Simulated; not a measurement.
# ScOs2 (P6_3/mmc): Migdal–Eliashberg transition temperature, part 2 of 2

Aim: the phonon-mediated transition temperature of ScOs2 (P6_3/mmc) at ambient pressure, over a range of μ*. The cell shown first is a relaxed one, from steps not shown here.

DFT PBEsol, scalar-relativistic, plane waves, PAW; PAW set soft_1.

So far: The cell after earlier relaxation steps; Resistivity: q 3×3×1, k 6×6×3, scattering 8×8×8.

### 2. Resistivity: q 3×3×1, k 6×6×3, scattering 8×8×8 (continued)

The Eliashberg function α²F has structure finer than the step of the table below, so its rows give means over 1 meV, whole bins alone (the curve runs from 0.127 to 32.3 meV). Peaks (meV: height): α²F 11.3: 0.748, 12.8: 0.446, 13.8: 0.584, 14.8: 1.03, 20.2: 0.326, 28.5: 0.250; Sc 19.4: 0.161, 20.2: 0.219, 21.7: 0.139, 23.5: 0.130, 28.5: 0.160, 29.3: 0.170, 30.1: 0.152; Os 11.3: 0.729, 12.8: 0.420, 13.8: 0.535, 14.8: 0.965.

Table of Eliashberg function α²F by phonon energy; means over each step:

```csv
phonon energy (meV),α²F,Sc,Os
1,2.8e-5,0,2.8e-5
2,6.2e-4,5.2e-5,6.0e-4
3,0.00343,3.3e-4,0.00308
4,0.00847,8.1e-4,0.00764
5,0.0162,0.00145,0.0147
6,0.0278,0.00238,0.0254
7,0.0492,0.00364,0.0456
8,0.103,0.00591,0.0975
9,0.239,0.00945,0.229
10,0.474,0.0168,0.457
11,0.581,0.0175,0.563
12,0.357,0.0105,0.346
13,0.386,0.0244,0.362
14,0.394,0.0303,0.364
15,0.680,0.0471,0.632
16,0.545,0.0360,0.509
17,0.449,0.0333,0.415
18,0.191,0.0177,0.173
19,0.140,0.0503,0.0898
20,0.259,0.158,0.101
21,0.194,0.119,0.0751
22,0.192,0.0817,0.110
23,0.153,0.0969,0.0562
24,0.157,0.0861,0.0704
25,0.122,0.0394,0.0829
26,0.0454,0.0171,0.0283
27,0.0560,0.0418,0.0141
28,0.146,0.0910,0.0546
29,0.208,0.140,0.0681
30,0.145,0.108,0.0370
31,0.131,0.0832,0.0479
```

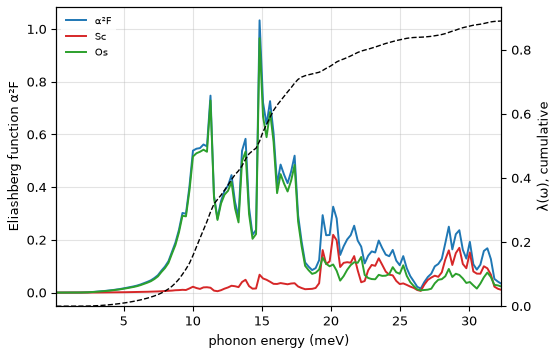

Eliashberg function α²F against phonon energy. The dashed line is the running λ.

Anisotropic full-bandwidth solution, weighted at the Fermi level. Gaps:

| mu* | T (K) | mean gap (meV) | 5 % (meV) | 95 % (meV) | mean Z |
| --- | --- | --- | --- | --- | --- |
| 0.1 | 2.7 | 1.72 | 1.33 | 2.07 | 1.91 |
| 0.1 | 5.4 | 1.65 | 1.27 | 1.99 | 1.91 |
| 0.1 | 8.1 | 1.34 | 1.03 | 1.63 | 1.92 |
| 0.1 | 9.72 | 0.915 | 0.702 | 1.11 | 1.93 |
| 0.13 | 2.24 | 1.38 | 1.04 | 1.7 | 1.91 |
| 0.13 | 4.47 | 1.32 | 0.989 | 1.62 | 1.91 |
| 0.13 | 6.71 | 1.07 | 0.798 | 1.32 | 1.92 |
| 0.13 | 8.05 | 0.73 | 0.54 | 0.901 | 1.93 |
| 0.16 | 1.81 | 1.09 | 0.786 | 1.36 | 1.92 |
| 0.16 | 3.62 | 1.04 | 0.746 | 1.3 | 1.92 |
| 0.16 | 5.43 | 0.839 | 0.599 | 1.05 | 1.93 |
| 0.16 | 6.51 | 0.569 | 0.404 | 0.716 | 1.93 |

dTc/da2F against phonon energy:

```csv
phonon energy (meV),dTc/da2F (K/meV)
2,2.51
4,3.65
6,3.83
8,3.67
10,3.42
12,3.17
14,2.92
16,2.69
18,2.49
20,2.31
22,2.16
24,2.01
26,1.88
28,1.76
30,1.65
32,1.56
```

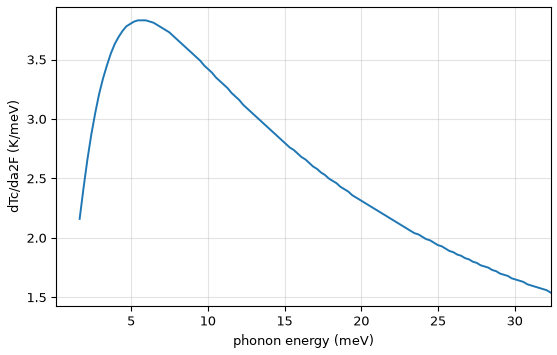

dTc/da2F against phonon energy.

Share of the Fermi-level states against lambda of a state:

```
lambda of a state  share of the Fermi-level states
            0.385                           2.0e-4
            0.430                                0
            0.475                           1.0e-4
            0.519                           5.0e-4
            0.564                           0.0128
            0.609                           0.0043
            0.654                           0.0941
            0.699                           0.0528
            0.744                           0.0624
            0.789                            0.109
            0.834                            0.118
            0.879                           0.0451
            0.924                           0.0871
            0.969                            0.109
            1.010                           0.0819
            1.060                           0.0931
            1.100                            0.103
            1.150                           0.0169
            1.190                           0.0098
            1.240                           7.0e-4
            1.280                                0
            1.330                                0
            1.370                           2.0e-4
            1.420                           1.0e-4
```

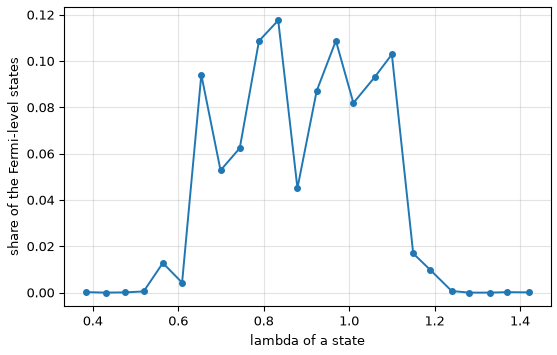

Share of the Fermi-level states, plotted against lambda of a state.

### 3. What came out

| Quantity | Value |
| --- | --- |
| meshes | q 3×3×1, k 6×6×3, scattering 8×8×8 |
| coupling constant λ | 0.890 |
| log mean phonon energy ħω_log | 13.6 meV |
| Allen–Dynes Tc at μ* = 0.1 | 9.57 K |
| Allen–Dynes Tc at μ* = 0.13 | 7.94 K |
| anisotropic Eliashberg Tc at μ* = 0.1 | 10.8 K |
| anisotropic Eliashberg Tc at μ* = 0.13 | 8.95 K |

**Reading.** In the last run (PBEsol, q 3×3×1, k 6×6×3, scattering 8×8×8), with λ = 0.89 and ħω_log = 13.6 meV, Tc at μ* = 0.13 is 7.6 K by McMillan's formula, 7.9 K by Allen and Dynes's and 8.9 K by the anisotropic Eliashberg equations. Allen and Dynes's formula meets the measured 5.36 K at μ* near 0.18. Raising μ* from 0.10 to 0.16 lowers the Allen–Dynes value from 9.6 to 6.4 K. The mean gap at a quarter of Tc gives 2Δ/k_B Tc = 3.58, against 3.53 in weak-coupling theory. The gap spreads from 1.0 to 1.7 meV over nine tenths of the Fermi surface. By the run's own test λ is not converged in the fine mesh: it moves by 153 % between the two finest. The run's transport test calls it not converged in the mesh; ρ(300 K) moves by 6 % in the component that moves most. These meshes are coarse. The q mesh has one point along an axis, so branches along it are rough. No spin–orbit coupling, which matters for Os. μ* is a typed number, phonons are harmonic, and spin fluctuations are left out; at μ* = 0.13 McMillan's formula turns 1 % in λ into about 2.0 % in Tc.

Computed beside measured:

| quantity | measured | Allen–Dynes, PBEsol, q 3×3×1, fine 8×8×8 | Eliashberg, PBEsol, q 3×3×1, fine 8×8×8 |
| --- | --- | --- | --- |
| superconducting transition temperature (μ* = 0.13) (kelvin) | 5.36 | 7.94 (+48.1 %) | 8.95 (+67.0 %) |

Measured values from pmc:10550963 (2023).

**Verdict.** For the superconducting transition temperature, of the levels listed nearest comes Allen–Dynes, PBEsol, q 3×3×1, fine 8×8×8 (+48.1 %, a clear miss) and farthest Eliashberg, PBEsol, q 3×3×1, fine 8×8×8 (+67.0 %, a clear miss). Limits of convergence are named above.

Run time: 20 min on 8 threads of Arm Neoverse V2, shared host (DFPT phonons and electron-phonon coupling, PBEsol, ScOs2, 12 atoms, k-mesh 6×6×3, cutoff 420 eV, q-mesh 3×3×1, dense mesh 8×8×8).

[Logs are printed without paths, hosts, clocks, repeated set-up lines and the standing remarks that a program may print on its own settings, such as how far it seeks lower states.]

[Hosts, paths, dates, database ids (printed as entryN), source tags and the programs' standing remarks are cut or masked in the printed files.]
